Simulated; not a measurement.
**Dielectric function and optical constants of Ag2O**

Aim: the dielectric function of Ag2O, and the optical constants that follow from it. The cell comes from an older database entry, whose edges can differ from later determinations, mostly by under a per cent.

Method: DFT, PBE, plane-wave PAW, default files, scalar-relativistic, independent-particle optical response without local fields.

The database entry behind the starting cell is an old determination (1922), so it need not match the best structure at ambient conditions.

## Step 1: The structure

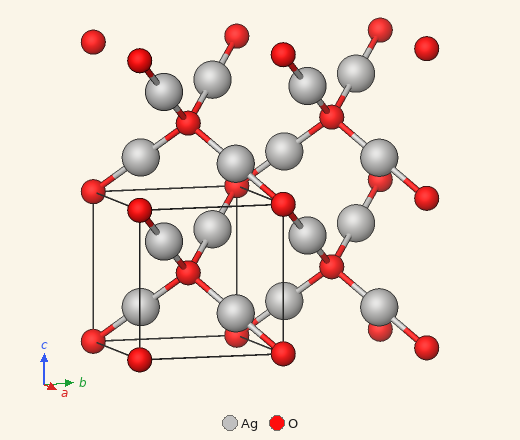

The cell as given, slightly off an axis (silver light grey, oxygen red). 1×2×2 cells are drawn. Bonds to atoms that aren't drawn are left out. Some periodic images of atoms are drawn too.

## Step 2: Ground state and bands

The self-consistent density comes first; it also tells whether there is a gap, which decides the occupations and the need for a Drude term.

This step: DFT, PBE, plane-wave PAW, default files, scalar-relativistic, ground state.

The input, input.yaml:

```yaml
crystal:
  lattice:
    - [4.718, 0.0, 0.0]
    - [0.0, 4.718, 0.0]
    - [0.0, 0.0, 4.718]
  atoms:
    - { symbol: Ag, position: [0.75, 0.25, 0.75] }
    - { symbol: Ag, position: [0.75, 0.75, 0.25] }
    - { symbol: Ag, position: [0.25, 0.75, 0.75] }
    - { symbol: Ag, position: [0.25, 0.25, 0.25] }
    - { symbol: O, position: [0.5, 0.5, 0.5] }
    - { symbol: O, position: [0.0, 0.0, 0.0] }
kpoints:
  mp_grid: { grid: [5, 5, 5] }
  band_path:
    path:
      - [[0.0, 0.0, 0.0], [0.0, 0.5, 0.0], [0.5, 0.5, 0.0], [0.0, 0.0, 0.0], [0.5, 0.5, 0.5], [0.0, 0.5, 0.0]]
      - [[0.5, 0.5, 0.0], [0.5, 0.5, 0.5]]
    npoints: 8
scf:
  occupations: { method: fermi_dirac, width: 0.05 }
  n_extra_bands: 10
hamiltonian:
  xc: pbe
  pseudopotentials: { kind: paw }
output:
  forces: true
  stress: true
  populations: true
  write_bands: true
```

The run is started by

```sh
$ dft run input.yaml --threads 4 --pin off --max-ram 8192MiB --backend cpu --events-out ev --progress --plain --runs-dir out
```

Numbers of over 12 decimals in the logs are rounded to 6 here.

The program printed:

```text
scf.n_extra_bands = 10 over 44 filled bands (N_el = 88.0): the run solves 54 bands
Engine: dft, x86_64-unknown-linux-gnu
Pseudopotentials: kind: paw
Pseudopotential: Ag, paw, valence charge 19, recommended cutoff 420 eV (normal), Ag.paw
Pseudopotential: O, paw, valence charge 6, recommended cutoff 420 eV (normal), O.paw
Functional definition: PBE
  parameter kappa = 0.804
  parameter beta = 0.066725
  exchange = pbe_x(kappa = kappa, mu = beta*pi^2/3)
  correlation = pbe_c(beta = beta)
Crystal: 6 atoms, lattice volume = 105.020 Å³
Basis set: ecut = 420 eV, 2103 PW (Γ), exchange–correlation on 64×64×64 points (8 copies of the dense FFT grid, shifted against one another)
Bands: 54, of which v1, the nominal top of the filled ones, is band 44 counted from 1 (43 counted from 0)
Symmetry: 48 space group operations
Space group: Pn-3m (ITA 224), of the structure as read, at distance tolerance 4.7e-5 Å
k-points: 10 of 125
Non-local potential: Ag, projectors of the file, l = 0: 3, l = 1: 2, l = 2: 2, l = 3: 1
Non-local potential: O, projectors of the file, l = 0: 2, l = 1: 2, l = 2: 1
PAW form: soft (Blöchl's): semilocal exchange-correlation on the pseudo side does not see the compensation charge
PAW one-centre angular grid: Ag, 590 points (default); XC on 64 Gauss nodes
PAW one-centre angular grid: O, 110 points (default); XC on 64 Gauss nodes
Initial density: superposition of atomic densities (neutral atoms: chi_scale 0, normalization atom), corrected by the library's trained network
Initial wavefunctions: pseudopotential atomic-orbital guess
Functional: x = pbe(κ = 0.804, μ = 0.219515), c = pbe(β = 0.066725)
SCF iter   1: F=—  HF=-31492.595838 eV  |F-HF|=—  |Δ(HF+E_count)|=         —  Δρ=3.43e-3  dr2=1.64e-2  ethr=1.77e-3  ⟨swp⟩=5.2  Hψ=1751  notcnv=0  defer=7
preconditioner: auto → Resta (q_TF=auto, 2.649 Å⁻¹)  ε∞=7.4  [insulator: Δε(μ)=0.461 eV  Ē_g=10.705 eV  σ=0.050 eV  W_gap=0.73  n_scr=26 (ndim 8)  ℏωp=27.1 eV  f_vac=0.035  D(μ)=0.27/eV (n_scr^D=0)  ε∞_Penn≈7.4]
SCF iter   2: F=—  HF=-31492.596131 eV  |F-HF|=—  |Δ(HF+E_count)|=   2.93e-4  Δρ=1.34e-3  dr2=1.64e-3  ethr=1.86e-5  ⟨swp⟩=2.2  Hψ=913  notcnv=0  defer=18
SCF iter   3: F=—  HF=-31492.595989 eV  |F-HF|=—  |Δ(HF+E_count)|=   1.42e-4  Δρ=5.87e-4  dr2=6.30e-4  ethr=1.86e-6  ⟨swp⟩=2.1  Hψ=684  notcnv=0  defer=18
SCF iter   4: F=—  HF=-31492.595922 eV  |F-HF|=—  |Δ(HF+E_count)|=   6.71e-5  Δρ=2.18e-4  dr2=4.59e-5  ethr=7.16e-7  ⟨swp⟩=2.2  Hψ=771  notcnv=0  defer=18
SCF iter   5: F=—  HF=-31492.595762 eV  |F-HF|=—  |Δ(HF+E_count)|=   1.60e-4  Δρ=8.81e-5  dr2=4.65e-6  ethr=5.21e-8  ⟨swp⟩=2.0  Hψ=781  notcnv=0  defer=18
SCF iter   6: F=—  HF=-31492.595765 eV  |F-HF|=—  |Δ(HF+E_count)|=   3.09e-6  Δρ=1.70e-5  dr2=1.69e-7  ethr=5.28e-9  ⟨swp⟩=2.0  Hψ=772  notcnv=0  defer=18
SCF iter   7: F=-31492.595765 eV  HF=-31492.595765 eV  |F-HF|=5.05e-9  |Δ(HF+E_count)|=   9.61e-8  Δρ=4.90e-6  dr2=1.39e-8  ethr=1.14e-10  ⟨swp⟩=8.5  Hψ=2099  notcnv=0
SCF 1 converged in 7 iterations: F = -31492.595765 eV  dr2 = 1.39e-8
  greatest PAW one-centre occupation: 1.000 electrons in one spin orbital (limit 2), on the Ag atom at site 3 (counted from 0), in its partial waves of l = 0
NSCF: frozen V_eff on 50 k-points
SCF converged after 7 iterations
Free energy (F): -31492.595765 eV
Harris-Foulkes:  -31492.595765 eV  (|F-HF|=5.05e-9)
Internal energy: -31492.593235 eV  (E = F + TS)
E sigma→0 (E₀):  -31492.594500 eV
Entropy (-TS):   -0.002530 eV (-0.422 meV/atom)
Fermi energy:    11.051167 eV
--- Per-component energies (eV) ---
  E_band       = -1329.205356
  E_kinetic    = 2456.663407
  E_local      = -11637.280498  (includes V_loc(G=0)·N_el)
  E_nonlocal   = 422.159440
  E_hartree    = 5135.512982
  E_xc         = -881.982730
  E_vxc        = -1120.947253  (∫ρ·V_xc dr)
  E_paw        = -15926.607161  (= ΣΔE_a)
  E_vpaw       = -1720.825678  (= ΣTr[D̂ρ^β])
  E_aug_tail   = 0.006179  (compensation charges beyond the density's cutoff)
  E_ewald      = -11061.064854
  E_smearing   = -0.002530  (= −TS)
  E_closure    = -0.000000  (closes the sum)
  Σ components = -31492.595765   (vs F -31492.595765, Δ=0.00e0)
--- Forces (eV/Å), atoms counted from 1 ---
  atom   1  Ag     0.00000000    -0.00000000     0.00000000
  atom   2  Ag     0.00000000    -0.00000000    -0.00000000
  atom   3  Ag     0.00000000    -0.00000000    -0.00000000
  atom   4  Ag     0.00000000     0.00000000    -0.00000000
  atom   5  O     -0.00000000     0.00000000    -0.00000000
  atom   6  O      0.00000000     0.00000000    -0.00000000
  max |Σ_I F_I| component: 4.63e-18 eV/Å
--- Stress (GPa, compression-positive) ---
        4.884713       0.000000       0.000000
       -0.000000       4.884713       0.000000
        0.000000       0.000000       4.884713
  P = ⅓ Tr σ = 4.8847 GPa (48.847 kbar)
--- Band table (eV; the first three rows and the last of 10) ---
  k-point 0: bands = [... 40 lower, 8.3315, 10.9712, 10.9712, 10.9712, 11.0017, 12.9713, 12.9713, 18.2586, ... 6 higher]
  k-point 1: bands = [... 40 lower, 8.5746, 10.0133, 10.8482, 10.8482, 11.4583, 13.5100, 13.6756, 17.6680, ... 6 higher]
  k-point 2: bands = [... 40 lower, 9.2194, 9.2194, 10.5658, 10.5658, 12.4903, 13.5371, 14.8529, 16.6303, ... 6 higher]
  k-point 9: bands = [... 40 lower, 9.4120, 9.9186, 10.1778, 10.1778, 13.4273, 13.7912, 13.7912, 15.2097, ... 6 higher]
--- Löwdin populations: 6 sites ---
  site symbol       q [e]
     0     Ag     18.4723
     1     Ag     18.4723
     2     Ag     18.4723
     3     Ag     18.4723
     4      O      6.9077
     5      O      6.9077
  spilling = 0.003355 (of n_electrons = 88.000000)
```

The job ended after 8.4 s (4 threads of AMD EPYC (Zen 3), shared host; peak memory 0.5 GiB; 21 s of CPU time).

Reading the cycles: dr2 is the Hartree energy of the density residual (eV), the measure of convergence; HF is the Harris–Foulkes estimate of the energy, which meets the free energy F at convergence.

Numbers from this step:

| Item | Value |
| --- | --- |
| free energy | -31492.5958 eV |
| Fermi energy | 11.05 eV |
| electrons | 88 |
| symmetry operations | 48 |
| pressure | 4.885 GPa |
| volume | 105.0 Å³ |
| gap on the path | 0 eV |

There are states at the Fermi level within the smearing, so the occupations stay smeared and the carriers get a Drude term. The cell is left with a pressure of 4.9 GPa, as it stands unrelaxed at this level.

The electronic bands at the labelled points (eV, zero at the Fermi level; # counts the bands kept):

| point | #23 | #24 | #25 | #26 | #27 | #28 | #29 | #30 |
| --- | --- | --- | --- | --- | --- | --- | --- | --- |
| Γ | -2.72 | -0.08 | -0.08 | -0.08 | -0.05 | 1.92 | 1.92 | 7.21 |
| X | -1.71 | -1.71 | -0.56 | -0.56 | 2.00 | 2.00 | 4.65 | 4.65 |
| M | -1.73 | -1.73 | -0.91 | -0.91 | 2.02 | 2.02 | 3.65 | 3.65 |
| Γ | -2.72 | -0.08 | -0.08 | -0.08 | -0.05 | 1.92 | 1.92 | 7.21 |
| R | -1.83 | -0.77 | -0.77 | -0.77 | 2.46 | 2.46 | 2.46 | 4.80 |
| X | -1.71 | -1.71 | -0.56 | -0.56 | 2.00 | 2.00 | 4.65 | 4.65 |
| jump to M | -1.73 | -1.73 | -0.91 | -0.91 | 2.02 | 2.02 | 3.65 | 3.65 |
| R | -1.83 | -0.77 | -0.77 | -0.77 | 2.46 | 2.46 | 2.46 | 4.80 |

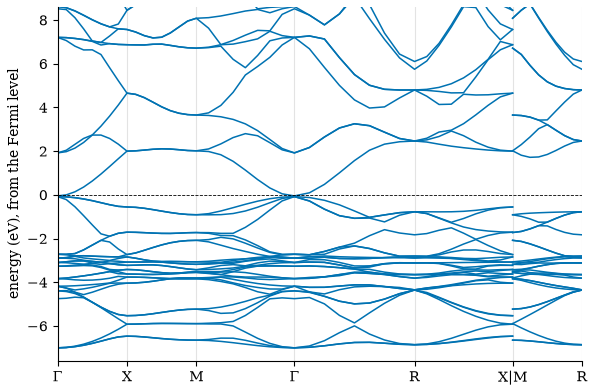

Electronic bands along the path.

## Step 3: Spectrum

With the density converged, the vertical transitions are summed over the zone.

This step: DFT, PBE, plane-wave PAW, default files, scalar-relativistic, independent-particle optical response without local fields.

input.yaml, the sections that differ from step 2:

```yaml
kpoints:
  mp_grid: { grid: [5, 5, 5] }
scf:
  occupations: { method: fermi_dirac, width: 0.05 }
output:
  optics:
    e_range: [0, 14]
    de: 0.05
    sigma: 0.1
    drude_damping: 0.05
    nscf_kmesh: { grid: [6, 6, 6] }
    bands: { spectra_wanted_up_to: 14 }
# crystal, hamiltonian: as in step 2
```

The program printed:

```text
[...]
Crystal: 6 atoms, lattice volume = 105.020 Å³
Basis set: ecut = 420 eV, 2103 PW (Γ)
Bands: 53, of which v1, the nominal top of the filled ones, is band 44 counted from 1 (43 counted from 0)
[... 1 set-up line as in the run before ...]
[...]
k-points: 10 of 125
[...]
SCF iter   1: F=—  HF=-31492.596020 eV  |F-HF|=—  |Δ(HF+E_count)|=         —  Δρ=3.44e-3  dr2=1.64e-2  ethr=1.77e-3  ⟨swp⟩=5.5  Hψ=1682  notcnv=0  defer=3
[...]
SCF iter  10: F=-31492.595787 eV  HF=-31492.595787 eV  |F-HF|=0.00e0  |Δ(HF+E_count)|=  2.91e-11  Δρ=2.76e-8  dr2=9.34e-13  ethr=1.00e-12  ⟨swp⟩=7.0  Hψ=1295  notcnv=0
SCF 1 converged in 10 iterations: F = -31492.595787 eV  dr2 = 9.34e-13
[...]
NSCF: frozen V_eff on 20 k-points
output.optics: what the bands over the 82 summed would add to eps1, eps2 and the energy-loss function is held between a lower and an upper bound (8 Lanczos steps). eps1, eps2 and their loss function (loss_summed_bands) are given on every row as the summed bands alone make them. Along an axis, on a row where the two bounds hold the loss function to about 1 % of the greater of itself and 0.5 % of |1/eps|, its cell (loss_completed) is given, with the completed eps1 and eps2 that it is formed of (a cell that is left empty reads nan in the table and null in the record). The two bounds hold it so along every axis on all 280 rows up to 14.000 eV. [rest of the remark cut]
SCF converged after 10 iterations
Free energy (F): -31492.595787 eV
[...]
Internal energy: -31492.593257 eV  (E = F + TS)
E sigma→0 (E₀):  -31492.594522 eV
Entropy (-TS):   -0.002530 eV (-0.422 meV/atom)
Fermi energy:    11.051188 eV
[...]
--- Band table (eV; the first three rows and the last of 10) ---
  k-point 0: bands = [... 40 lower, 8.3315, 10.9712, 10.9712, 10.9712, 11.0017, 12.9713, 12.9713, 18.2586, ... 5 higher]
  k-point 1: bands = [... 40 lower, 8.5746, 10.0133, 10.8483, 10.8483, 11.4583, 13.5100, 13.6756, 17.6680, ... 5 higher]
  k-point 2: bands = [... 40 lower, 9.2194, 9.2194, 10.5658, 10.5658, 12.4903, 13.5371, 14.8529, 16.6303, ... 5 higher]
  k-point 9: bands = [... 40 lower, 9.4121, 9.9186, 10.1778, 10.1778, 13.4274, 13.7912, 13.7912, 15.2097, ... 5 higher]
```

The job ended after 1.7 min (4 threads; peak memory 1.2 GiB).

This step gave:

| Quantity | Value |
| --- | --- |
| main peak of the optical conductivity above 1 eV, first axis | 3.272 eV |
| Drude plasma energy, first axis | 0.4111 eV |
| bands summed | 82 |
| spectra valid up to | 25.14 eV |
| program's estimate of the k-sum error in Im epsilon | 0.07 % |
| electrons in the f-sum | 32.59 |

The Im ε, any direction has structure finer than the step of the table below, so its rows give means over 1 eV, whole bins alone (the curve runs from 0.3 to 14 eV). Peaks (eV: height): 3.2: 15.7, 4.3: 10.6.

The Im ε, any direction by photon energy; means over each step:

| photon energy (eV) | Im ε, any direction |
| --- | --- |
| 1 | 0.0520 |
| 2 | 1.05 |
| 3 | 9.40 |
| 4 | 9.25 |
| 5 | 5.38 |
| 6 | 3.94 |
| 7 | 3.26 |
| 8 | 2.44 |
| 9 | 1.85 |
| 10 | 1.73 |
| 11 | 1.59 |
| 12 | 1.48 |
| 13 | 1.25 |

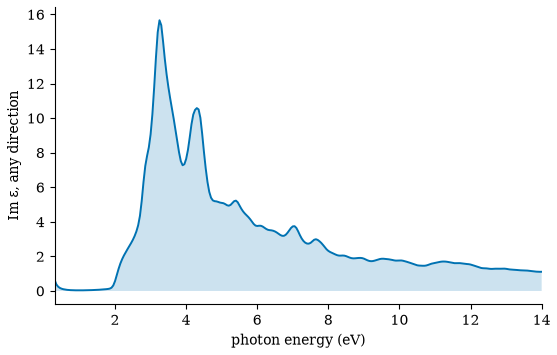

Im ε, any direction against photon energy.

Re ε, any direction against photon energy:

```csv
photon energy (eV),"Re ε, any direction"
1,7.87
2,10.9
3,13.9
4,4.07
5,0.584
6,0.406
7,0.627
8,0.0959
9,0.622
10,0.811
11,1.08
12,0.796
13,0.938
14,1.10
```

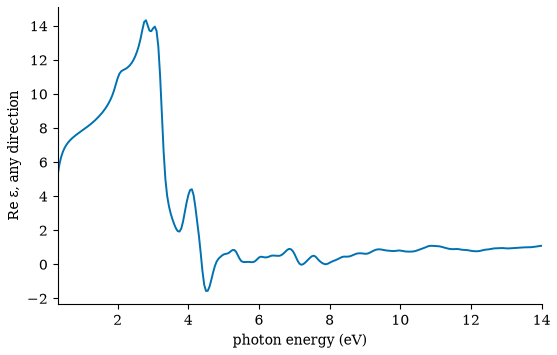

Re ε, any direction against photon energy.

The reflectivity at normal incidence, any direction has structure finer than the step of the table below, so its rows give means over 1 eV, whole bins alone (the curve runs from 0.3 to 14 eV). Peaks (eV: height): 3.3: 44.4, 4.5: 43.7, 7.2: 25.6.

Reflectivity at normal incidence, any direction against photon energy; means over each step:

```
photon energy (eV)  reflectivity at normal incidence, any direction (%)
                 1                                                 22.4
                 2                                                 28.2
                 3                                                 38.8
                 4                                                 37.1
                 5                                                 31.4
                 6                                                 25.7
                 7                                                 22.2
                 8                                                 19.4
                 9                                                 12.7
                10                                                 11.1
                11                                                 9.13
                12                                                 9.07
                13                                                 6.79
```

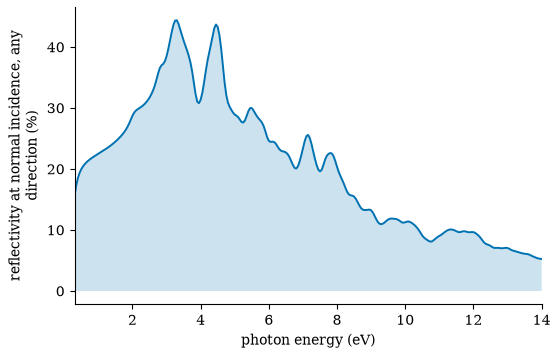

Reflectivity at normal incidence, any direction, plotted against photon energy.

Values under 1 per cm are given as 1. Absorption coefficient, any direction against photon energy:

```
photon energy (eV)  absorption coefficient, any direction (1/cm)
                 1                                           647
                 2                                         17591
                 3                                         3.5e5
                 4                                         6.1e5
                 5                                         7.6e5
                 6                                         7.9e5
                 7                                         8.9e5
                 8                                         8.6e5
                 9                                         7.5e5
                10                                         7.6e5
                11                                         7.4e5
                12                                         8.3e5
                13                                         7.5e5
                14                                         6.8e5
```

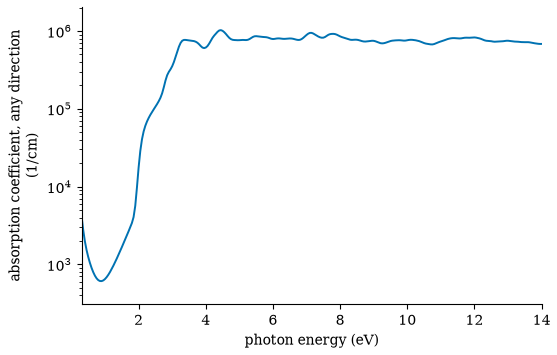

Absorption coefficient, any direction, plotted against photon energy.

The loss function −Im 1/ε at q → 0, any direction has structure finer than the step of the table below, so its rows give means over 1 eV, whole bins alone (the curve runs from 0.3 to 14 eV). Peaks (eV: height): 10.4: 0.517, 12.2: 0.551.

Table of loss function −Im 1/ε at q → 0, any direction by energy loss; means over each step:

```csv
energy loss (eV),"loss function −Im 1/ε at q → 0, any direction"
1,8.8e-4
2,0.00769
3,0.0381
4,0.0998
5,0.185
6,0.254
7,0.302
8,0.411
9,0.474
10,0.479
11,0.452
12,0.512
13,0.506
```

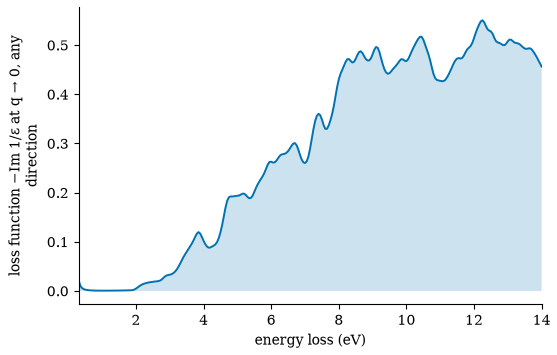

Loss function −Im 1/ε at q → 0, any direction, plotted against energy loss.

At chosen wavelengths:

```csv
wavelength (nm),n,k,R (%),1/α
1550,2.75,0.008,21.8,16 µm
633,3.26,0.056,28.2,903 nm
450,3.84,0.693,35.7,52 nm
365,3.01,2.236,42.9,13 nm
308,2.57,1.539,32.0,16 nm
248,1.69,1.508,28.9,13 nm
193,1.42,1.228,22.9,13 nm
```

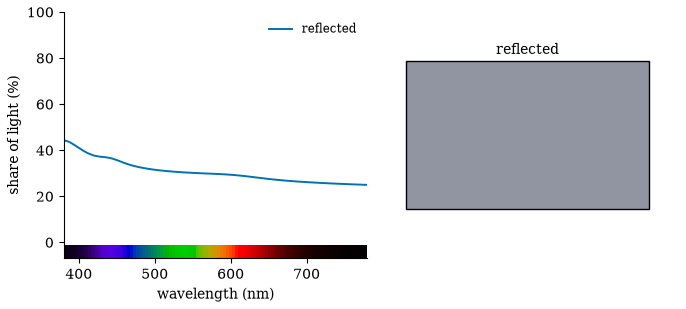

Light reflected across the visible range, with the colour that it makes of daylight (sRGB).

In reflection the computed colour is faintly blue: x = 0.298, y = 0.310, luminous reflectivity 30 %.

## Step 4: Outcome

```json
{"gap on the path": "0 eV", "main peak of the optical conductivity above 1 eV, first axis": "3.27 eV", "Drude plasma energy, first axis": "0.411 eV"}
```

What this shows: At this level (PBE, independent particles) Ag2O is a semimetal or has a tiny gap, with few carriers whose number hangs on mesh and smearing, and a Drude plasma energy of 0.4 eV; it reflects 30 % at 550 nm. Along x the bare Drude plasma energy is 0.4 eV; Re ε first rises through zero at 0.15 eV, far lower, because interband transitions screen the carriers. Im ε is 4.9 there, so the loss peak at that energy is weak. In reflection the computed colour is faintly blue: x = 0.298, y = 0.310, luminous reflectivity 30 %. In the base run ε includes the program's bounded estimate of what the bands above those summed add. The carriers' damping of 0.05 eV is typed, not computed; at 0.8 eV the carriers give 39 % of Im ε along the first axis; the rest comes from the sum over bands, which at low energy also holds close bands and the noise of the mesh. The run has no spin polarisation; magnetic order or correlation, untested here, could change the spectrum. The gap is so small that the smearing puts carriers across it; at a true gap they would be absent, and excitons are missing too. The Fermi-Dirac width of 0.05 eV acts as an electron temperature of 580 K in the carriers' term.

[Logs are printed without paths, hosts, clocks, repeated set-up lines and the standing remarks that a program may print on its own settings, such as how far it seeks lower states.]

[Hosts, paths, dates, database ids (printed as entryN), source tags and the programs' standing remarks are cut or masked in the printed files.]
